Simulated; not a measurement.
# GeSe (Pnma): the dielectric response by several routes, part 2 of 2

How strongly does GeSe (Pnma) screen? Routes: perturbation theory, a sum over states and the RPA step of G0W0.

Linear response on PBE, plane waves, PAW. Known limits of the many-body steps: not at the basis limit; no spin-orbit coupling; coarse k mesh.

So far. Step 2 (Response to a homogeneous field): One over ε∞ averages 0.06, well under the quarter of exact exchange in PBE0, which by this rule of thumb may open the gap too far. Step 3 (Independent-particle spectrum): The sum gives ε∞ = 17.86, 19.58 and 18.56 without local fields.

The database entry behind the starting cell differs from later determinations by our own check (about 0.3 % short), so it need not match the best structure at ambient conditions.

In doubt: the program warns that the response may not be converged on this k-mesh (step 2), which bears on dielectric and field responses.

### 3. Independent-particle spectrum (continued)

Level of this step: independent-particle optics on PBE, plane waves, PAW.

Independent particles, no local fields, Gaussian width 0.2 eV. The ε₁ by photon energy:

```tsv
photon energy (eV)	xx	yy	zz
0.0	17.8	19.5	18.5
2.5	13.0	14.8	21.8
5.0	-4.70	-5.09	-6.47
7.5	-2.68	-2.38	-2.20
10.0	-2.29	-1.90	-1.49
12.5	-1.26	-1.12	-1.32
15.0	-0.430	-0.387	-0.415
17.5	-0.0761	-0.0605	-0.0988
20.0	0.182	0.167	0.175
22.5	0.382	0.383	0.378
25.0	0.553	0.561	0.554
```

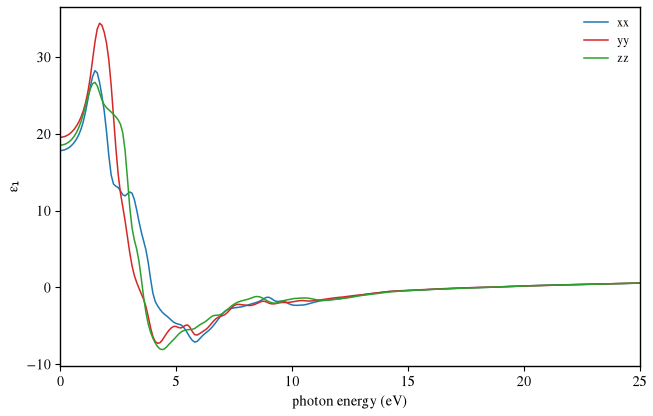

ε₁ against photon energy.

### 4. RPA screening from the G0W0 run

G0W0 replaces the xc potential by the self-energy, built once from these orbitals. Only a window of levels is corrected, while the sums run over the empty bands that the input names.

This step: G0W0 on PBE, plane waves, PAW.

File input.yaml:

```yaml
crystal:
  lattice:
    - [10.79, 0.0, 0.0]
    - [0.0, 3.82, 0.0]
    - [0.0, 0.0, 4.38]
  atoms:
    - { symbol: Ge, position: [0.121, 0.75, 0.894] }
    - { symbol: Ge, position: [0.621, 0.75, 0.606] }
    - { symbol: Ge, position: [0.379, 0.25, 0.394] }
    - { symbol: Ge, position: [0.879, 0.25, 0.106] }
    - { symbol: Se, position: [0.852, 0.75, 0.497] }
    - { symbol: Se, position: [0.352, 0.75, 0.003] }
    - { symbol: Se, position: [0.648, 0.25, 0.997] }
    - { symbol: Se, position: [0.148, 0.25, 0.503] }
kpoints:
  mp_grid: { grid: [2, 4, 4] }
hamiltonian:
  xc: pbe
scf:
  occupations: { method: fixed }
gw:
  n_empty_bands: 1159
  ecut_chi: 200.0
  qp_bands: [v2, c2]
  qp_kpoints: band_edges
  screening: { model: contour_deformation }
```

Launch:

```
> dft run input.yaml --threads 3 --pin off --max-ram 64512MiB --backend cuda --events-out ev --progress --plain --runs-dir out --devices 1 --max-vram 24GiB  # rebuilt from the run's record
```

Numbers of over 12 decimals in the logs are rounded to 6 here.

The log of the run:

```text
GPUs: using 1 of 1 available (devices: 1).
[...]
GPU FFT provider: cuFFT
GPU libraries: cuBLAS 13.8.1, cuFFT 12.4.0, cuSOLVER 12.3.2
Crystal: 8 atoms, lattice volume = 180.534 Å³
Basis set: ecut = 420 eV, 3547 PW (Γ)
Bands: 72, of which v1, the nominal top of the filled ones, is band 60 counted from 1 (59 counted from 0)
Symmetry: 8 space group operations
[...]
k-points: 18 of 32
[...]
1    62     10.4118    -9.4416    -3.8054   -13.1510  0.7701    10.3159    10.3158  root
[...]
15    59      7.2763   -15.5597     1.2035   -13.7629  0.7418     6.6737     6.6830  root
    15    60      7.2763   -15.5597     1.2035   -13.7629  0.7418     6.6737     6.6830  root
    15    61     10.3731    -9.3487    -3.7696   -12.9991  0.7678    10.2541    10.2538  root
    15    62     10.3731    -9.3487    -3.7696   -12.9991  0.7678    10.2541    10.2538  root
[key lines of the parts left out:]
SCF converged after 6 iterations
Free energy (F): -39057.959961 eV
Fermi energy:    8.793721 eV
```

The job ended after 63 s (1 × NVIDIA H100 80GB HBM3 (shared by 3 runs) with 3 threads of AMD EPYC 7R13 (Zen 3), shared host; peak memory 6.5 GiB).

Numbers from this step:

| Property | Result |
| --- | --- |
| bands summed | 1219 |
| RPA ε∞ on this mesh (eigenvalues) | 13.16, 14.09, 21.59 |
| plane waves in the screening matrix | 1167 |
| G0W0 gap on the mesh | 1.172 eV |
| k of the valence top | 0, 0, 0 |
| k of the conduction bottom | 0, 0, 0 |
| starting gap on the mesh | 0.7349 eV |
| least direct G0W0 gap on the computed points | 1.172 eV |

The gap on the mesh goes from 0.73 eV to 1.17 eV, a correction of +0.44 eV. Between the two edge states, bare exchange in place of the xc potential would open the gap by 4.85 eV, and correlation takes back 4.41 eV.

Mean over the mesh in bins of 0.25 1/Å. The static inverse dielectric function, diagonal by length of q+G:

```tsv
length of q+G (Å⁻¹)	static inverse dielectric function, diagonal
0.32	0.0999
0.79	0.212
0.99	0.276
1.50	0.438
2.00	0.583
2.25	0.643
2.75	0.744
3.26	0.817
3.50	0.846
4.01	0.898
4.25	0.917
4.75	0.944
5.25	0.961
5.50	0.967
6.00	0.977
6.50	0.984
6.75	0.987
7.18	0.991
```

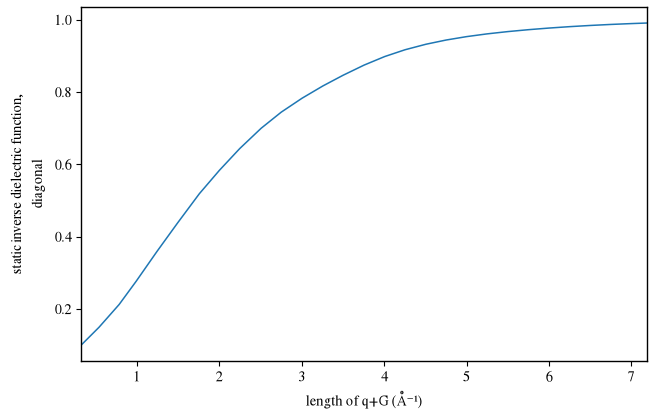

Static inverse dielectric function, diagonal, plotted against length of q+G.

### 5. The values together

Times are wall times on 1 × NVIDIA H100 80GB HBM3 (shared by 3 runs) with 3 threads of AMD EPYC 7R13 (Zen 3), shared host, good to a factor of about two.

```tsv
method	mesh	ε∞, low	middle	high	mean	time
perturbation theory (local fields and xc kernel)	2×6×6 (response on 1008 points)	16.30	17.08	18.63	17.34	71 s
sum over states (no local fields)	2×6×6	17.86	18.56	19.58	18.66	52 s
RPA with local fields, on the GW mesh	2×4×4	13.16	14.09	21.59	16.28	63 s
```

### 6. Summary of results

```json
{
 "perturbation theory (local fields and xc kernel)": "16.30, 17.08, 18.63",
 "sum over states (no local fields)": "17.86, 18.56, 19.58",
 "RPA with local fields, on the GW mesh": "13.16, 14.09, 21.59"
}
```

**Reading.** Mean Born effective charge: Ge1 2.99, Se5 -2.99 e. Distinct peaks of the ε₂ (xx) stand at 2.1 and 3.8 eV; the one at 3.8 eV is strongest. The loss function (xx) has its highest peak at 18.8 eV. The sum without local fields gives 18.66 in the mean against 17.34 by perturbation theory; local fields lower ε∞ and the xc kernel gives part of it back, though the sum also carries the error of its own mesh. The RPA values on the 2×4×4 mesh average 0.94 times those of perturbation theory (means 16.28 and 17.34, which can hide unlike anisotropies). Without the xc kernel RPA should lie a little lower, as the mean does. PBE usually puts the gap too low, which tends to raise ε∞. Ions are clamped, so the lattice part of the static constant is not in these numbers.

[Paths, hosts, dates, memory and timing lines, banners, echoed tables and standing remarks are left out of the program output.]

[Logs are printed without paths, hosts, clocks, repeated set-up lines and the standing remarks that a program may print on its own settings, such as how far it seeks lower states.]

[Runs of the session that timed out or met a known fault of the program may be left out.]

[Cells called generated may have been cut or substituted from an entry of the Crystallography Open Database or the Materials Project.]

[Hosts, paths, dates, database ids (printed as entryN), source tags and the programs' standing remarks are cut or masked in the printed files.]
